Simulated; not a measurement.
# Ga2O3: levels of theory, part 4 of 4

Aim: for Ga2O3, compare levels of theory.

DFT LDA, scalar-relativistic, plane waves, PAW, and further levels as typed in the inputs. Earlier steps stand in the parts before.

### 5 Relaxing cell and atoms: r2SCAN

input.yaml

```yaml
crystal:
  lattice:
    - [6.107, -1.51855, 0.0]
    - [6.107, 1.51855, 0.0]
    - [-1.3859888959, 0.0, 5.630008738]
  atoms:
    - { symbol: Ga, position: [0.0905, 0.0905, 0.7946] }
    - { symbol: Ga, position: [0.9095, 0.9095, 0.2054] }
    - { symbol: Ga, position: [0.65866, 0.65866, 0.31402] }
    - { symbol: Ga, position: [0.34134, 0.34134, 0.68598] }
    - { symbol: O, position: [0.1645, 0.1645, 0.1098] }
    - { symbol: O, position: [0.8355, 0.8355, 0.8902] }
    - { symbol: O, position: [0.1733, 0.1733, 0.5632] }
    - { symbol: O, position: [0.8267, 0.8267, 0.4368] }
    - { symbol: O, position: [0.4959, 0.4959, 0.2566] }
    - { symbol: O, position: [0.5041, 0.5041, 0.7434] }
scf:
  occupations: { method: fixed }
output:
  forces: true
  stress: true
  eigenvalues: true
  write_density: true
  write_potential: true
  elf: true
  volumetric_format: npy
kpoints:
  mp_grid: { grid: [6, 6, 5] }
hamiltonian:
  xc: r2scan
relax:
  f_tol: 0.003
  max_steps: 80
  cell: { stress_tol: 0.03 }
```

Run with:

```bash
$ dft run input.yaml --threads 4 --pin off --max-ram 16384MiB --backend cpu --events-out ev --progress --plain --runs-dir out
```

What it wrote:

```text
Warning: RAYON_NUM_THREADS=4 ignored (pool sized by the plan → 4); use --threads N
basis.fft_grid_basis auto: the FFT boxes are laid along the combinations [[1, -1, 0], [0, 1, 0], [0, 0, 1]] of the cell's own vectors, 3.037, 6.293 and 5.798 Å long. The dense box has 24×48×45 points. Along the cell's own vectors, as sized, it would have 48×48×45, 2.00 times as many. Of the 4 symmetry operations that the crystal satisfies within crystal.symmetry.tolerance (time reversal apart; of a slab, those that keep its plane) the dense box along the cell's own vectors carries 4, and the one as laid loses 2 of those. basis.fft_grid_basis: typed keeps the cell's own vectors: state it where this run's energies or levels are differenced outside the engine with another run's, or held beside a run that keeps those vectors. Those combinations have planes normal to reciprocal vector 3, as the cell's own vectors have. Each planar average written beside output.write_density, output.write_potential has a row for each plane of the box: 45. The volumetric files lie along those combinations, not along the cell's own vectors: a cube or XSF file states them, and fields.json those of NumPy files.
Engine: dft, x86_64-unknown-linux-gnu
Pseudopotentials: kind: paw
Pseudopotential: Ga, paw, valence charge 13, recommended cutoff 500 eV (meta_gga), Ga.paw
Pseudopotential: O, paw, valence charge 6, recommended cutoff 500 eV (meta_gga), O.paw
Functional definition: r2SCAN
  parameter k0 = 0.174
  parameter k1 = 0.065
  parameter a1 = 4.9479
  exchange = r2scan_x(k0 = k0, k1 = k1, a1 = a1)
  correlation = r2scan_c
Crystal: 10 atoms, lattice volume = 104.423 Å³
Basis set: ecut = 500 eV, 2661 PW (Γ), FFT grids on a1−a2, a2, a3, exchange–correlation on 96×192×180 points (64 copies of the dense FFT grid, shifted against one another)
Bands: 54, of which v1, the nominal top of the filled ones, is band 44 counted from 1 (43 counted from 0)
Symmetry: 4 space group operations
Space group: C2/m (ITA 12), of the structure as read, at distance tolerance 4.7e-5 Å
k-points: 55 of 180
Non-local potential: Ga, projectors of the file, l = 0: 2, l = 1: 2, l = 2: 3, l = 3: 1
Non-local potential: O, projectors of the file, l = 0: 2, l = 1: 2, l = 2: 1
PAW form: soft (Blöchl's): semilocal exchange-correlation on the pseudo side does not see the compensation charge
PAW frozen core: Ga, regenerated for the run's functional (the file was generated under x = pbe(κ = 0.804, μ = 0.2195149727645171), c = pbe(β = 0.06672455060314922))
PAW frozen core: O, regenerated for the run's functional (the file was generated under x = pbe(κ = 0.804, μ = 0.2195149727645171), c = pbe(β = 0.06672455060314922))
PAW one-centre angular grid: Ga, 590 points (default); XC on 160 Gauss nodes
PAW one-centre angular grid: O, 302 points (default); XC on 160 Gauss nodes
Initial density: superposition of atomic densities (neutral atoms: chi_scale 0, normalization atom), corrected by the library's trained network
Initial wavefunctions: pseudopotential atomic-orbital guess
Functional: x = r2scan, c = r2scan; τ floored in thin density (d = 2e-4 eV/Å³)
SCF iter   1: F=—  HF=-18577.669731 eV  |F-HF|=—  |Δ(HF+E_count)|=         —  Δρ=1.36e-2  dr2=8.51e-2  dr2_τ=4.04e-1  ethr=1.77e-3  ⟨swp⟩=4.9  Hψ=9482  notcnv=0  defer=437
preconditioner: auto → Resta (q_TF=auto, 2.652 Å⁻¹)  ε∞=4.2  [insulator: Δε(μ)=3.122 eV  Ē_g=19.003 eV  n_scr=34 (ndim 8)  ℏωp=34.1 eV  f_vac=0.015  ε∞_Penn≈4.2]
SCF iter   2: F=—  HF=-18577.838938 eV  |F-HF|=—  |Δ(HF+E_count)|=   1.69e-1  Δρ=6.71e-3  dr2=2.58e-2  dr2_τ=9.94e-4  ethr=9.67e-5  ⟨swp⟩=3.0  Hψ=6089  notcnv=0  defer=440
SCF iter   3: F=—  HF=-18577.838554 eV  |F-HF|=—  |Δ(HF+E_count)|=   3.84e-4  Δρ=3.49e-3  dr2=4.30e-3  dr2_τ=5.04e-4  ethr=2.93e-5  ⟨swp⟩=3.0  Hψ=5136  notcnv=0  defer=440
SCF iter   4: F=—  HF=-18577.838139 eV  |F-HF|=—  |Δ(HF+E_count)|=   4.15e-4  Δρ=5.07e-4  dr2=1.80e-4  dr2_τ=5.69e-5  ethr=4.88e-6  ⟨swp⟩=2.0  Hψ=4957  notcnv=0  defer=440
SCF iter   5: F=—  HF=-18577.838200 eV  |F-HF|=—  |Δ(HF+E_count)|=   6.07e-5  Δρ=1.54e-4  dr2=1.29e-5  dr2_τ=1.82e-6  ethr=2.05e-7  ⟨swp⟩=2.2  Hψ=4340  notcnv=0  defer=261
SCF iter   6: F=—  HF=-18577.838218 eV  |F-HF|=—  |Δ(HF+E_count)|=   1.81e-5  Δρ=5.35e-5  dr2=2.28e-6  dr2_τ=3.17e-7  ethr=1.47e-8  ⟨swp⟩=2.0  Hψ=5179  notcnv=0  defer=218
SCF iter   7: F=—  HF=-18577.838217 eV  |F-HF|=—  |Δ(HF+E_count)|=   6.73e-7  Δρ=1.30e-5  dr2=1.57e-7  dr2_τ=1.09e-8  ethr=2.59e-9  ⟨swp⟩=2.0  Hψ=5133  notcnv=0  defer=219
SCF iter   8: F=-18577.838217 eV  HF=-18577.838217 eV  |F-HF|=1.61e-8  |Δ(HF+E_count)|=   1.16e-7  Δρ=4.97e-6  dr2=2.56e-8  dr2_τ=1.62e-9  ethr=1.14e-10  ⟨swp⟩=15.0  Hψ=23349  notcnv=0
SCF 1 converged in 8 iterations: F = -18577.838217 eV  dr2 = 2.56e-8
relax step   1: F+E_penalty+E_count = -18577.83821725 eV  Δ(F+E_penalty+E_count) = +0.000e0 eV  max|allowed force component| = 1.100e-1 eV/Å  Δτ_max = 0.0000 Å  P = +1.257 GPa  Ω = 104.423 Å³  (8 SCF iters, dr2 threshold 1.00e-7 eV, accepted)
Crystal: 10 atoms, lattice volume = 104.830 Å³
Basis set: ecut = 500 eV, 2667 PW (Γ), FFT grids on a1−a2, a2, a3, exchange–correlation on 96×192×180 points (64 copies of the dense FFT grid, shifted against one another)
Initial density: handed on by an earlier stage of this run
Initial wavefunctions: those handed on with the density
iter 1 solved again at ethr=6.05e-7 eV; its pass at ethr=3.10e-3 eV (dr2=5.32e-4 eV) is discarded
SCF iter   1: F=—  HF=-18577.839804 eV  |F-HF|=—  |Δ(HF+E_count)|=         —  Δρ=1.06e-3  dr2=5.54e-4  dr2_τ=5.60e-3  ethr=6.05e-7  ⟨swp⟩=2.0  Hψ=10670  notcnv=0  defer=440
preconditioner: auto → Resta (q_TF=auto, 2.650 Å⁻¹)  ε∞=4.3  [insulator: Δε(μ)=3.080 eV  Ē_g=18.860 eV  n_scr=34 (ndim 8)  ℏωp=34.0 eV  f_vac=0.017  ε∞_Penn≈4.3]
SCF iter   2: F=—  HF=-18577.840833 eV  |F-HF|=—  |Δ(HF+E_count)|=   1.03e-3  Δρ=5.42e-4  dr2=1.53e-4  dr2_τ=8.61e-6  ethr=6.05e-7  ⟨swp⟩=2.0  Hψ=5279  notcnv=0  defer=440
SCF iter   3: F=—  HF=-18577.840829 eV  |F-HF|=—  |Δ(HF+E_count)|=   3.59e-6  Δρ=2.01e-4  dr2=3.00e-5  dr2_τ=4.83e-6  ethr=1.74e-7  ⟨swp⟩=2.1  Hψ=5014  notcnv=0  defer=440
SCF iter   4: F=—  HF=-18577.840824 eV  |F-HF|=—  |Δ(HF+E_count)|=   5.07e-6  Δρ=5.67e-5  dr2=3.23e-6  dr2_τ=2.68e-7  ethr=3.41e-8  ⟨swp⟩=2.0  Hψ=4837  notcnv=0  defer=440
SCF iter   5: F=-18577.840825 eV  HF=-18577.840825 eV  |F-HF|=1.00e-7  |Δ(HF+E_count)|=   7.15e-7  Δρ=1.82e-5  dr2=3.31e-7  dr2_τ=1.98e-8  ethr=1.14e-9  ⟨swp⟩=13.8  Hψ=27695  notcnv=0
SCF 2 converged in 5 iterations: F = -18577.840825 eV  dr2 = 3.31e-7
relax step   2: F+E_penalty+E_count = -18577.84082486 eV  Δ(F+E_penalty+E_count) = -2.608e-3 eV  max|allowed force component| = 4.316e-2 eV/Å  Δτ_max = 0.0061 Å  P = +0.469 GPa  Ω = 104.830 Å³  energy of the carried Pulay correction = -3.373e-4 eV  (5 SCF iters, dr2 threshold 1.00e-6 eV, accepted)
Crystal: 10 atoms, lattice volume = 105.059 Å³
iter 1 solved again at ethr=1.77e-7 eV; its pass at ethr=3.10e-3 eV (dr2=1.55e-4 eV) is discarded
SCF iter   1: F=—  HF=-18577.841010 eV  |F-HF|=—  |Δ(HF+E_count)|=         —  Δρ=4.93e-4  dr2=1.55e-4  dr2_τ=8.95e-4  ethr=1.77e-7  ⟨swp⟩=2.0  Hψ=10682  notcnv=0  defer=404
preconditioner: auto → Resta (q_TF=auto, 2.649 Å⁻¹)  ε∞=4.3  [insulator: Δε(μ)=3.050 eV  Ē_g=18.844 eV  n_scr=34 (ndim 8)  ℏωp=34.0 eV  f_vac=0.017  ε∞_Penn≈4.3]
SCF iter   2: F=—  HF=-18577.841236 eV  |F-HF|=—  |Δ(HF+E_count)|=   2.26e-4  Δρ=2.31e-4  dr2=3.79e-5  dr2_τ=1.86e-6  ethr=1.76e-7  ⟨swp⟩=2.0  Hψ=5279  notcnv=0  defer=440
SCF iter   3: F=—  HF=-18577.841234 eV  |F-HF|=—  |Δ(HF+E_count)|=   1.71e-6  Δρ=9.23e-5  dr2=6.33e-6  dr2_τ=6.99e-7  ethr=4.31e-8  ⟨swp⟩=2.6  Hψ=5064  notcnv=0  defer=440
SCF iter   4: F=—  HF=-18577.841233 eV  |F-HF|=—  |Δ(HF+E_count)|=   9.21e-7  Δρ=3.31e-5  dr2=1.07e-6  dr2_τ=9.21e-8  ethr=7.20e-9  ⟨swp⟩=2.0  Hψ=4792  notcnv=0  defer=440
SCF iter   5: F=-18577.841234 eV  HF=-18577.841234 eV  |F-HF|=1.98e-9  |Δ(HF+E_count)|=   2.26e-7  Δρ=9.17e-6  dr2=8.08e-8  dr2_τ=3.56e-9  ethr=1.14e-9  ⟨swp⟩=12.6  Hψ=23381  notcnv=0
SCF 3 converged in 5 iterations: F = -18577.841234 eV  dr2 = 8.08e-8
relax step   3: F+E_penalty+E_count = -18577.84123368 eV  Δ(F+E_penalty+E_count) = -4.088e-4 eV  max|allowed force component| = 1.999e-2 eV/Å  Δτ_max = 0.0019 Å  P = -0.005 GPa  Ω = 105.059 Å³  energy of the carried Pulay correction = -5.264e-4 eV  (5 SCF iters, dr2 threshold 1.00e-6 eV, accepted)
[... 9 lines left out ...]
relax step   4: F+E_penalty+E_count = -18577.84127317 eV  Δ(F+E_penalty+E_count) = -3.949e-5 eV  max|allowed force component| = 8.253e-3 eV/Å  Δτ_max = 0.0006 Å  P = -0.027 GPa  Ω = 105.063 Å³  energy of the carried Pulay correction = -5.300e-4 eV  (5 SCF iters, dr2 threshold 2.50e-8 eV, accepted)
[... 11 lines left out ...]
relax step   5: F+E_penalty+E_count = -18577.84130605 eV  Δ(F+E_penalty+E_count) = -3.288e-5 eV  max|allowed force component| = 9.626e-3 eV/Å  Δτ_max = 0.0023 Å  P = +0.005 GPa  Ω = 105.038 Å³  energy of the carried Pulay correction = -5.088e-4 eV  (7 SCF iters, dr2 threshold 4.26e-9 eV, accepted)
[... 10 lines left out ...]
relax step   6: F+E_penalty+E_count = -18577.84131042 eV  Δ(F+E_penalty+E_count) = -4.370e-6 eV  max|allowed force component| = 6.190e-4 eV/Å  Δτ_max = 0.0009 Å  P = +0.001 GPa  Ω = 105.043 Å³  energy of the carried Pulay correction = -5.134e-4 eV  (6 SCF iters, dr2 threshold 5.79e-9 eV, accepted)
Initial wavefunctions: pseudopotential atomic-orbital guess (no wavefunctions were taken with the density)
iter 1 solved again at ethr=1.86e-8 eV; its pass at ethr=3.10e-3 eV (dr2=1.63e-5 eV) is discarded
SCF iter   1: F=—  HF=-18577.841729 eV  |F-HF|=—  |Δ(HF+E_count)|=         —  Δρ=1.23e-4  dr2=3.35e-7  dr2_τ=1.22e-7  ethr=1.86e-8  ⟨swp⟩=3.8  Hψ=17506  notcnv=0  defer=439
preconditioner: auto → Resta (q_TF=auto, 2.649 Å⁻¹)  ε∞=4.3  [insulator: Δε(μ)=3.052 eV  Ē_g=18.852 eV  n_scr=34 (ndim 8)  ℏωp=34.0 eV  f_vac=0.016  ε∞_Penn≈4.3]
SCF iter   2: F=—  HF=-18577.841782 eV  |F-HF|=—  |Δ(HF+E_count)|=   5.26e-5  Δρ=6.24e-5  dr2=1.02e-7  dr2_τ=1.68e-6  ethr=3.80e-10  ⟨swp⟩=2.0  Hψ=5140  notcnv=0  defer=359
SCF iter   3: F=—  HF=-18577.841793 eV  |F-HF|=—  |Δ(HF+E_count)|=   1.12e-5  Δρ=4.68e-6  dr2=9.69e-10  dr2_τ=9.18e-9  ethr=1.16e-10  ⟨swp⟩=2.0  Hψ=5169  notcnv=0  defer=361
SCF iter   4: F=—  HF=-18577.841793 eV  |F-HF|=—  |Δ(HF+E_count)|=   5.92e-8  Δρ=9.90e-7  dr2=2.75e-10  dr2_τ=2.68e-10  ethr=1.10e-12  ⟨swp⟩=2.0  Hψ=5170  notcnv=0  defer=361
SCF iter   5: F=-18577.841793 eV  HF=-18577.841793 eV  |F-HF|=9.09e-11  |Δ(HF+E_count)|=   1.21e-9  Δρ=2.60e-7  dr2=2.74e-11  dr2_τ=1.80e-11  ethr=1.00e-12  ⟨swp⟩=11.0  Hψ=19551  notcnv=0
SCF 7 converged in 5 iterations: F = -18577.841793 eV  dr2 = 2.74e-11
relax step   7: F+E_penalty+E_count = -18577.84179324 eV  Δ(F+E_penalty+E_count) = -4.828e-4 eV  max|allowed force component| = 6.297e-4 eV/Å  Δτ_max = 0.0000 Å  P = -0.000 GPa  Ω = 105.043 Å³  stress off target by 4.90e-3 GPa  SCF on the basis re-selected at this cell (its energy is not comparable with the rows above)  (5 SCF iters)
basis re-selected at this cell: Δ(F+E_penalty+E_count) = -4.828e-4 eV, ΔP = -0.001 GPa vs the last step (what re-selecting the basis moved, of the pressure what is left beyond the Pulay correction that the steps carried, after the strain that the cell walked since its last selection, with what the two solves' SCF thresholds leave and, on support functions, any second-order correction that the steps lacked; it is no measure of the basis error at this ecutwfc). This SCF's stress stands 4.90e-3 GPa from its target on what of the cell is left free (relax.cell.stress_tol is 3.00e-2 GPa) and its largest allowed force component is 6.30e-4 eV/Å (relax.f_tol is 3.00e-3 eV/Å): within both
SCF converged after 5 iterations
Free energy (F): -18577.841793 eV
Harris-Foulkes:  -18577.841793 eV  (|F-HF|=9.09e-11)
Internal energy: -18577.841793 eV  (E = F + TS)
E sigma→0 (E₀):  -18577.841793 eV
Fermi energy:    7.667685 eV
--- Per-component energies (eV) ---
  E_band       = -158.531229
  E_kinetic    = 1524.534586
  E_local      = -9129.124959  (includes V_loc(G=0)·N_el)
  E_nonlocal   = 2029.602549
  E_hartree    = 4110.080142
  E_xc         = -683.886961
  E_vxc        = -863.115715  (∫ρ·V_xc dr)
  E_paw        = -9017.164639  (= ΣΔE_a)
  E_vpaw       = -1992.312057  (= ΣTr[D̂ρ^β])
  E_aug_tail   = 0.005971  (compensation charges beyond the density's cutoff)
  E_vtau       = 51.718537  (kinetic-family band-sum trace: ∫τ·v_τ [+ j·A + Jᵃ·Aᵃ] dr)
  E_ewald      = -7409.084557
  E_core_change = -2.803925  (= ΣΔE_core)
  E_smearing   = -0.000000  (= −TS)
  E_closure    = 0.000000  (closes the sum)
  Σ components = -18577.841793   (vs F -18577.841793, Δ=0.00e0)
--- Forces (eV/Å), atoms counted from 1 ---
  atom   1  Ga    -0.00062969     0.00000000    -0.00011960
  atom   2  Ga     0.00062969     0.00000000     0.00011960
  atom   3  Ga    -0.00028445     0.00000000     0.00004584
  atom   4  Ga     0.00028445     0.00000000    -0.00004584
  atom   5  O      0.00031273     0.00000000    -0.00000694
  atom   6  O     -0.00031273     0.00000000     0.00000694
  atom   7  O      0.00022548     0.00000000    -0.00021137
  atom   8  O     -0.00022548     0.00000000     0.00021137
  atom   9  O      0.00029115     0.00000000    -0.00001918
  atom  10  O     -0.00029115     0.00000000     0.00001918
  max |Σ_I F_I| component: 0.00e0 eV/Å
--- Stress (GPa, compression-positive) ---
       -0.004352       0.000000      -0.001785
        0.000000       0.002478       0.000000
       -0.001779       0.000000       0.000846
  P = ⅓ Tr σ = -0.0003 GPa (-0.003 kbar)
--- Band table (eV; the first three rows and the last of 55) ---
  k-point 0: bands = ["-12.1255", "-10.9871", "-10.9721", "-10.8467", "-10.4010", "-10.3807", "-5.5383", "-5.4838", "-5.4788", "-5.4193", "-5.3371", "-5.3198", "-5.3157", "-5.2874", "-5.2386", "-5.1095", "-5.0793", "-5.0771", "-5.0731", "-5.0713", "-5.0468", "-5.0385", "-4.9928", "-4.8997", "-4.7707", "-4.7233", "0.7114", "1.7906", "2.9498", "3.4990", "4.1559", "5.0512", "5.1254", "5.4866", "5.7115", "5.8424", "6.0666", "6.0943", "6.7725", "7.0185", "7.0212", "7.2105", "7.4148", "7.6677", "10.7199", "14.0992", "15.1434", "15.2392", "16.2658", "17.2370", "17.9337", "17.9921", "19.7889", "21.0322"]
  k-point 1: bands = ["-12.0571", "-11.1258", "-10.9717", "-10.7882", "-10.4503", "-10.3424", "-5.5263", "-5.4859", "-5.4801", "-5.4173", "-5.3814", "-5.3272", "-5.3070", "-5.3029", "-5.2368", "-5.1121", "-5.1032", "-5.0923", "-5.0892", "-5.0589", "-5.0448", "-5.0206", "-4.9911", "-4.8770", "-4.8476", "-4.5875", "0.8887", "1.9747", "2.7430", "3.5455", "4.2385", "5.0396", "5.2937", "5.4016", "5.6623", "5.7451", "5.9174", "6.1073", "6.5777", "6.9730", "7.0354", "7.1192", "7.2966", "7.4463", "11.3464", "14.2611", "15.0120", "15.3199", "16.0882", "17.2061", "17.7058", "18.3233", "20.1486", "21.1007"]
  k-point 2: bands = ["-11.9002", "-11.3520", "-10.9818", "-10.7181", "-10.4807", "-10.3385", "-5.4979", "-5.4880", "-5.4829", "-5.4536", "-5.4047", "-5.3645", "-5.3097", "-5.2785", "-5.2422", "-5.1199", "-5.1139", "-5.1118", "-5.1003", "-5.0764", "-5.0426", "-4.9892", "-4.9875", "-4.8992", "-4.8400", "-4.4697", "1.3796", "2.0363", "2.5754", "3.4655", "4.4889", "5.0244", "5.1296", "5.4864", "5.6386", "5.6874", "5.8081", "6.1479", "6.2625", "6.3760", "7.0548", "7.0702", "7.2059", "7.3966", "12.5499", "13.7444", "15.1049", "15.5960", "16.1547", "16.4539", "18.2924", "18.4722", "20.3698", "20.4468"]
  k-point 54: bands = ["-11.7392", "-11.3621", "-11.1380", "-10.7671", "-10.5394", "-10.2674", "-5.5275", "-5.4948", "-5.4907", "-5.4771", "-5.4252", "-5.3997", "-5.3042", "-5.2835", "-5.2733", "-5.2243", "-5.1126", "-5.1124", "-5.1120", "-5.1031", "-5.0398", "-5.0196", "-4.9869", "-4.9464", "-4.5273", "-4.2868", "1.7513", "2.1156", "2.7613", "3.2054", "4.0763", "4.5165", "4.8753", "4.9204", "5.4129", "5.5465", "5.9064", "6.4629", "6.7961", "6.9944", "7.0386", "7.0944", "7.1099", "7.6654", "13.3417", "13.8621", "14.5018", "15.0259", "15.3582", "16.3091", "18.2200", "18.7050", "20.2157", "20.9216"]
--- Relaxed structure (6 steps of the walk, 6 accepted, 1 SCFs on fresh bases) ---
  F+E_penalty+E_count = -18577.84179324 eV   max|allowed force component| = 6.297e-4 eV/Å   (the final SCF, on the basis selected at the relaxed cell)
  cell:  # Å, volume = 105.0431 Å³
    - [6.127676849111168, -1.5195726903908828, 0.002491650298404599]
    - [6.127676849111168, 1.5195726903908828, 0.0024916502984045972]
    - [-1.3883844862583135, -3.317578440008194e-18, 5.6399694346841285]
  atoms:
    - { symbol: Ga, position: [0.09052135657350635, 0.09052135657350635, 0.7947919753119794] }
    - { symbol: Ga, position: [0.9094786434264935, 0.9094786434264935, 0.20520802468802035] }
    - { symbol: Ga, position: [0.6587277675173423, 0.6587277675173423, 0.31447599336214604] }
    - { symbol: Ga, position: [0.3412722324826579, 0.3412722324826579, 0.6855240066378541] }
    - { symbol: O, position: [0.16421405522116828, 0.16421405522116828, 0.10916287945599185] }
    - { symbol: O, position: [0.835785944778832, 0.835785944778832, 0.8908371205440082] }
    - { symbol: O, position: [0.17334075469106103, 0.17334075469106103, 0.5635236555081004] }
    - { symbol: O, position: [0.8266592453089392, 0.8266592453089392, 0.43647634449189954] }
    - { symbol: O, position: [0.496283104364538, 0.496283104364538, 0.25623466825541635] }
    - { symbol: O, position: [0.5037168956354621, 0.5037168956354621, 0.7437653317445836] }
```

Wall time 37 s (4 threads of Intel Xeon 6975P-C (Granite Rapids), shared host); peak memory 0.91 GiB.

The steps of the relaxation:

| step | E - E(step 1) (eV/cell) | largest force component (eV/Å) | pressure (GPa) | volume (Å³) |
| --- | --- | --- | --- | --- |
| 1 | 0.0000 | 0.1100 | 1.26 | 104.42 |
| 2 | -0.0026 | 0.0432 | 0.47 | 104.83 |
| 3 | -0.0030 | 0.0200 | 0.00 | 105.06 |
| 4 | -0.0031 | 0.0083 | -0.03 | 105.06 |
| 5 | -0.0031 | 0.0096 | 0.00 | 105.04 |
| 6 | -0.0031 | 0.0006 | 0.00 | 105.04 |
| 7 | -0.0036 | 0.0006 | 0.00 | 105.04 |

Step 1 is the start. Step 7 repeats the geometry before it on a plane-wave basis chosen anew for that cell, so its energy need not be comparable with the rows above.

Lengths and angles in the start's conventional setting:

|  | before | after | change |
| --- | --- | --- | --- |
| a (Å) | 12.214 | 12.255 | +0.3 % |
| b (Å) | 3.037 | 3.039 | +0.1 % |
| c (Å) | 5.798 | 5.808 | +0.2 % |
| β (°) | 103.83 | 103.81 | 0.0 % |
| volume (Å³/atom) | 10.44 | 10.50 | +0.6 % |
| shortest distance (Å) | 1.832 | 1.834 | +0.1 % |
| space group (0.01 Å) | C2/m | C2/m | same |

The run keeps the 4 symmetry operations of the start, so it could not have lowered the symmetry.

Axes a, b and c in the maps are those of this run's conventional cell (a, b, c = 12.255, 3.039, 5.808 Å).

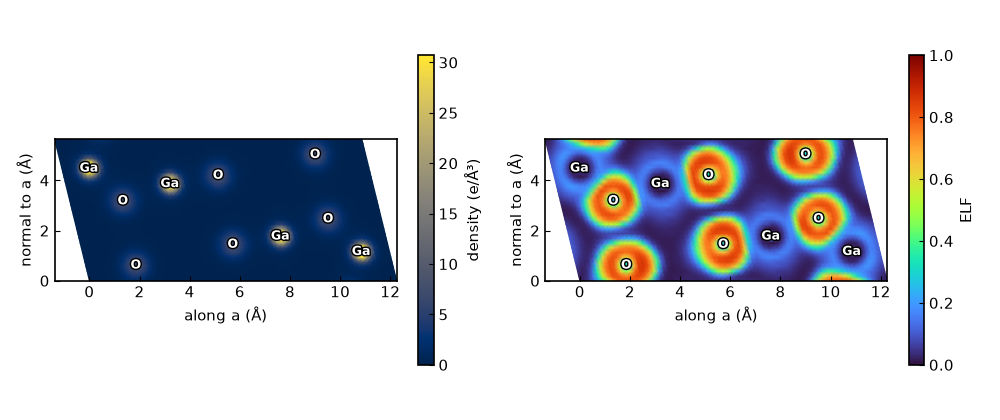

Density (left) and ELF (right) in a lattice plane of the grid's cell (edges 12.26 and 5.81 Å, at 0.000 of the third edge), which holds Ga and O. Only atoms in the plane are labelled; the density scale stops at 30.72 e/Å³. Both are smooth fields of the valence electrons: close to the nuclei they are not physical.

Outside the cores ELF peaks at 0.87 beside O, off the lines to its neighbours, 0.7 Å from O; 0.84 on the O–Ga line, 0.7 Å from O; 0.84 in the shell around O, 0.6 Å from O.

### 6 The runs side by side

This closing draws on all 4 parts.

```
step   level  volume (Å³/atom)  pressure (GPa)  energy (eV)  gap on the mesh (eV)  time
   2     LDA             10.22             0.0   -18163.903                  2.52  21 s
   3     PBE             10.96             0.0   -18540.118                  2.03  26 s
   4  PBEsol             10.56             0.0   -18341.827                  2.24  21 s
   5  r2SCAN             10.50             0.0   -18577.842                  3.05  37 s
```

Totals of different systems or levels have different zeros; only balanced differences at one level mean anything.

```
                           quantity                                                                        value
relaxed cell, step 2 (conventional)  a = 12.134 Å, b = 3.016 Å, c = 5.751 Å, α = 90.00°, β = 103.75°, γ = 90.00°
```

In words: The gap on the mesh runs from 2.03 eV with PBE to 3.05 eV with r2SCAN.
